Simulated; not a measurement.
# Which line is the isotropic one? ⁷Li in Li₂FeSiO₄

Li₂FeSiO₄ (space group Pmn2₁, No. 31). Its Fe ions each carry a spin of 2, and some of their spin density reaches the other nuclei. That density was computed with PBEsol (U = 4 eV on Fe), relaxed atoms and all moments parallel, and scaled down to the polarisation that a field gives above the ordering temperature, as S(S + 1)/(T − θ), with θ set to zero, which leaves the size of the shifts rough. The spread of the sidebands comes from the dipole fields of the ions. The spectra are drawn for 7.05 T (116.7 MHz) and 340 K, with lines of a set width; real ones are often much broader and then run together.

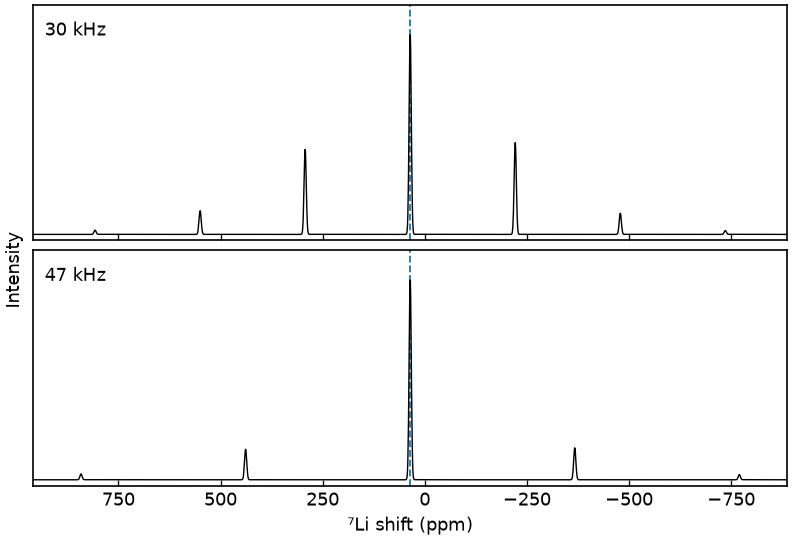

The isotropic line stands at 36 ppm (dashed) in both spectra. All others are sidebands, 257 ppm apart at 30 kHz and 403 ppm at 47 kHz, so they move when the rate changes and give themselves away. Faster spinning also leaves fewer of them. Orbital shifts and those from an anisotropic g aren't included. The moment is taken as spin alone, though Fe in this state can carry an orbital part. Quadrupolar couplings are left out too.

Run time: 32 s on 4 threads of Arm Neoverse V2, shared host (SCF and fields at the nuclei, PBEsol+U, spin-polarised, Li2FeSiO4, 16 atoms, k-mesh 4×4×5, cutoff 420 eV).
